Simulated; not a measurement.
# The crystal structure of GeBr₄

GeBr₄, monoclinic, space group P2₁/c (No. 14), a = 10.555 Å, b = 6.771 Å, c = 10.766 Å and β = 103.6°. This is the relaxed structure, by PBEsol.

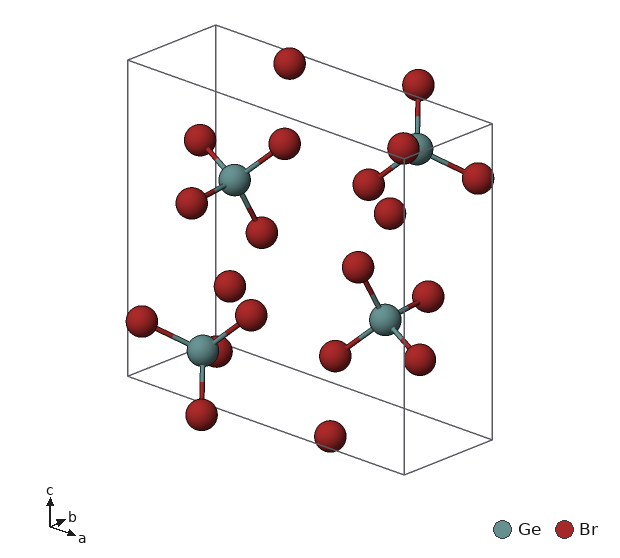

Thin lines mark the conventional cell. Atoms beyond the cell are drawn where they complete the neighbours of those inside.

**How many Br atoms surround each Ge, and how are they arranged?** Four Br, at the corners of a regular tetrahedron, 2.29 Å away.

**And seen from Br: to which atoms is it bound?** To one Ge.

**Which formula do these two numbers give?** Each Ge has 4 bonds to Br and each Br has 1 to Ge, so there are 4/1 = 4 Br for each Ge: GeBr₄.

The structure is taken as given: this run doesn't tell whether it is the form that the compound takes at room conditions.

Cost of the run (cell relaxation, PBEsol, GeBr4, 20 atoms, k-mesh 3×4×3, cutoff 420 eV): 2.7 min of wall time on 4 threads of Arm Neoverse V1, shared host.
